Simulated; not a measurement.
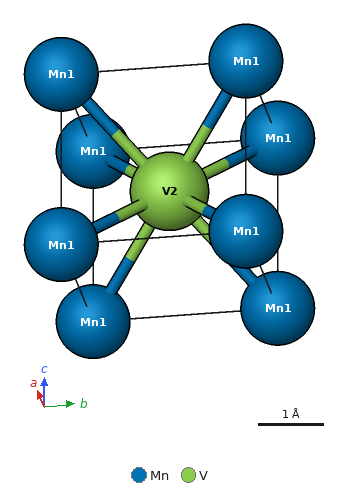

The structure as given in the input (ball-and-stick view of the cell of the calculation, seen at an oblique angle; atoms are numbered from 1 in the order of the input). An atom can appear more than once, as a periodic image. Near neighbours in the periodic cell (some may lie outside the picture): Mn has 8 V at 2.51 Å; V has 8 Mn at 2.51 Å.

Run report: MnV, single-point calculation

MnV (2 atoms in the cell), computed with DFT PBE, scalar-relativistic, plane waves, PAW, spin-polarised.

The structure derives from an entry of the Crystallography Open Database. It belongs to a series of runs on one base structure; here: states of the whole zone by energy, transport at constant relaxation time. Figures and captions count atoms from 1; the log counts them from 0 in places.

Log:
```
Engine: dft, aarch64-unknown-linux-gnu
Pseudopotentials: kind: paw
Pseudopotential: Mn, paw, valence charge 15, recommended cutoff 420 eV (normal), Mn.paw
Pseudopotential: V, paw, valence charge 13, recommended cutoff 420 eV (normal), V.paw
Functional definition: PBE
  parameter kappa = 0.804
  parameter beta = 0.06672455060314922
  exchange = pbe_x(kappa = kappa, mu = beta*pi^2/3)
  correlation = pbe_c(beta = beta)
Crystal: 2 atoms, lattice volume = 24.389 Å³
Basis set: ecut = 420 eV, 461 PW (Γ), exchange–correlation on 40×40×40 points (8 copies of the dense FFT grid, shifted against one another)
Bands: 19, of which v1, the nominal top of the filled ones, is band 14 counted from 1 (13 counted from 0)
Symmetry: 48 space group operations
Space group: Pm-3m (ITA 221), of the structure as read, at distance tolerance 2.9e-5 Å
Magnetic group: BNS 221.92 (UNI 1594), of the structure as read, at distance tolerance 2.9e-5 Å
k-points: 84 of 1728
Non-local potential: Mn, projectors of the file, l = 0: 3, l = 1: 2, l = 2: 3, l = 3: 1
Non-local potential: V, projectors of the file, l = 0: 3, l = 1: 2, l = 2: 3, l = 3: 1
PAW form: soft (Blöchl's): semilocal exchange-correlation on the pseudo side does not see the compensation charge
PAW one-centre angular grid: Mn, 590 points (default); XC on 64 Gauss nodes
PAW one-centre angular grid: V, 590 points (default); XC on 64 Gauss nodes
Initial density: read from a saved state, or passed on in memory by an earlier SCF of this step, an earlier step, the calling program or the single point that the run made first
Starting moments: Σ|m| = 0.1 μB on 2 of 2 sites; this step starts from the density that it was given
Initial wavefunctions: pseudopotential atomic-orbital guess
Functional: x = pbe(κ = 0.804, μ = 0.2195149727645171), c = pbe(β = 0.06672455060314922)
iter 1 solved again at ethr=8.17e-10 eV; its pass at ethr=3.10e-3 eV (dr2=2.29e-7 eV) is discarded
SCF iter   1: F=—  HF=-6811.815875 eV  |F-HF|=—  |Δ(HF+E_count)|=         —  Δρ=3.38e-8 (↑9.40e-9 ↓3.38e-8)  dr2=2.76e-13  dr2_m=7.05e-14  M=0.000 μB ∫|m|=0.000 μB  β_m=0.30  ethr=8.17e-10  ⟨swp⟩=3.3  Hψ=21812  notcnv=0
eigensolver tolerance schedule: the retry pair's looser diagonalisation over-reported the residual by 829363.98 of it (diagonalisation noise at 0.28 of the residual, at the tolerance the schedule requests for it); recorded, not acted on — ethr = c·dr2/N_el stays at c = 1.0e-1
preconditioner: auto → none  [insulator: Δε(μ)=0.112 eV  Ē_g=3.920 eV  σ=0.050 eV  W_gap=0.89  n_scr=6 (ndim 8)  ℏωp=26.0 eV  f_vac=0.000  D(μ)=0.29/eV (n_scr^D=0)  ε∞_Penn≈45.2]
SCF iter   2: F=-6811.815875 eV  HF=-6811.815875 eV  |F-HF|=8.19e-12  |Δ(HF+E_count)|=  2.21e-10  Δρ=1.04e-7 (↑1.04e-7 ↓7.24e-8)  dr2=8.25e-12  dr2_m=6.43e-14  M=0.000 μB ∫|m|=0.000 μB  ethr=1.00e-12  ⟨swp⟩=3.8  Hψ=8377  notcnv=0
WARN: the starting moments were not kept: the SCF closed with an absolute magnetisation of 2.6e-6 μB, where they sum to 0.1 μB in size (2 sites). That is at most 0.1 of that sum. Measured as dr2_m measures the in/out step, that magnetisation stands 3.5e-12 eV from none, at or under the dr2_threshold of 1.0e-7 eV: it is no larger than a step whose dr2_m would equal this threshold. The system may hold no moment; this SCF shows only that its start led to no more than that. This SCF took its magnetisation from a saved state (the deck's checkpoint.read, a session's seed or a resume), or from the single point or search that the run made first, and not from the starting moments. Where the run's atoms have moved since that state, how it is taken is a key of its own (checkpoint.density_extrapolation: follow_atoms, where typed, takes the whole of its magnetisation to them with its atoms, but for some exceptions; the density_extrapolation keyword of a session's seed is the same key). To be rid of a resumed run's state, run its deck in a fresh run directory. To be rid of the state of a single point that the run made first, give starting moments in the input or, where a deck that gives them still makes one, type scf.lower_state_search: off. To try another start, run it without that state.
SCF 1 converged in 2 iterations: F = -6811.815875 eV  dr2 = 8.25e-12
  greatest PAW one-centre occupation: 1.000 electrons in one spin orbital (limit 2), on the Mn atom at site 0 (counted from 0), in its partial waves of l = 0
NSCF: frozen V_eff on 8 k-points
SCF converged after 2 iterations
Magnetization: 0.0000 μB (14.0000 up, 14.0000 down)
Absolute magnetization: 0.0000 μB (∫|ρ↑−ρ↓|, with the PAW one-centre terms)
Spin contamination: 0.0000 ħ² per cell (⟨S²⟩ above its minimum at these occupations)
Per-site moments (μB) at R_I (Å): [(1.3092423550811783e-6, 1.0359828892771348), (-1.0448087787720792e-6, 1.0359828892771348)]
Free energy (F): -6811.815875 eV
Harris-Foulkes:  -6811.815875 eV  (|F-HF|=8.19e-12)
Internal energy: -6811.815517 eV  (E = F + TS)
E sigma→0 (E₀):  -6811.815696 eV
Entropy (-TS):   -0.000359 eV (-0.179 meV/atom)
Fermi energy:    18.297545 eV
--- Per-component energies (eV) ---
  E_band       = -317.493105
  E_kinetic    = 644.009565
  E_local      = -2529.774075  (includes V_loc(G=0)·N_el)
  E_nonlocal   = 189.278106
  E_hartree    = 1091.328850
  E_xc         = -246.284437
  E_vxc        = -313.811850  (∫ρ·V_xc dr)
  E_paw        = -2408.502042  (= ΣΔE_a)
  E_vpaw       = -489.852894  (= ΣTr[D̂ρ^β])
  E_aug_tail   = 0.000273  (compensation charges beyond the density's cutoff)
  E_ewald      = -3551.871757
  E_smearing   = -0.000359  (= −TS)
  E_closure    = -0.000000  (closes the sum)
  Σ components = -6811.815875   (vs F -6811.815875, Δ=0.00e0)
--- Forces (eV/Å), atoms counted from 1 ---
  atom   1  Mn    -0.00000000     0.00000000    -0.00000000
  atom   2  V      0.00000000     0.00000000     0.00000000
  max |Σ_I F_I| component: 7.67e-29 eV/Å
--- Stress (GPa, compression-positive) ---
       -6.703359       0.000000       0.000000
        0.000000      -6.703359       0.000000
        0.000000       0.000000      -6.703359
  P = ⅓ Tr σ = -6.7034 GPa (-67.034 kbar)
--- Band table (eV; the first three rows and the last of 168) ---
  k-point 0 ↑: bands = ["-60.7941", "-46.0027", "-29.5155", "-29.5155", "-29.5155", "-19.7132", "-19.7132", "-19.7132", "10.6824", "14.3660", "14.3660", "17.4923", "17.4923", "17.4923", "19.5242", "19.5242", "20.9137", "20.9137", "20.9137"]
  k-point 1 ↑: bands = ["-60.7935", "-46.0013", "-29.5207", "-29.5147", "-29.5147", "-19.7298", "-19.7127", "-19.7127", "10.8290", "14.4407", "14.4451", "17.4845", "17.4845", "17.5368", "19.4257", "19.5619", "20.7208", "20.7208", "20.8591"]
  k-point 2 ↑: bands = ["-60.7921", "-45.9976", "-29.5349", "-29.5126", "-29.5126", "-19.7748", "-19.7113", "-19.7113", "11.2574", "14.6566", "14.6618", "17.4697", "17.4697", "17.6665", "19.1389", "19.6661", "20.2403", "20.2403", "20.7018"]
  k-point 83 ↓: bands = ["-60.7716", "-45.9345", "-29.5811", "-29.5811", "-29.5811", "-19.9050", "-19.9050", "-19.9050", "16.1767", "16.1767", "16.1767", "16.1929", "16.1929", "16.1929", "19.1723", "19.1723", "20.7096", "20.7096", "27.9601"]
--- Löwdin populations: 2 sites ---
  site symbol       q [e]    m [muB]
     0     Mn     14.9225     0.0000
     1      V     12.7383    -0.0000
  spilling = 0.012113 (of n_electrons = 28.000000)
```

The run was set up as follows.

Input file:
```yaml
crystal:
  lattice:
    - [2.9, 0.0, 0.0]
    - [0.0, 2.9, 0.0]
    - [0.0, 0.0, 2.9]
  atoms:
    - { symbol: Mn, position: [0.0, 0.0, 0.0], spin: 0.05 }
    - { symbol: V, position: [0.5, 0.5, 0.5], spin: 0.05 }
basis:
  ecutwfc: 420
  ecutrho_ratio: 4
kpoints:
  mp_grid: { grid: [12, 12, 12] }
hamiltonian:
  xc: pbe
scf:
  occupations: { method: gaussian, width: 0.05 }
  lower_state_search: "off"
output:
  forces: true
  stress: true
  eigenvalues: true
  populations: true
  states_by_energy: { minimum_broadening: 0.05 }
magnetization:
  spin_polarized: true
checkpoint:
  read: start.run
  write: ck
  compress: false
  write_wavefunctions: false
  write_every: 100000
```

Launched with:
```bash
dft run input.yaml --threads 4 --pin off --max-ram 9216MiB --backend cpu --events-out ev --progress --plain --runs-dir out
```

Key numbers:

- outcome: converged
- space group (tolerance 0.01 Å): Pm-3m (221)
- electrons treated: 28
- free energy: −6811.8159 eV
- Fermi energy: 18.298 eV
- gap on the k-point mesh: none (metallic)
- net moment of the cell: 0.00 μB
- integrated absolute moment: 0.00 μB
- pressure: −6.70 GPa
- largest force (length of the vector): under 0.001 eV/Å
- hardware: 4 threads of Arm Neoverse V1, 24 GiB of memory available, shared host
- wall time: 60 s (CPU time 3.9 min)
- peak memory: 0.79 GiB

Remarks:

The program warns: some starting moments were not kept; the state was not tested for a lower one. The cell is under a tension of 6.7 GPa at this level, so it is not at its equilibrium volume.
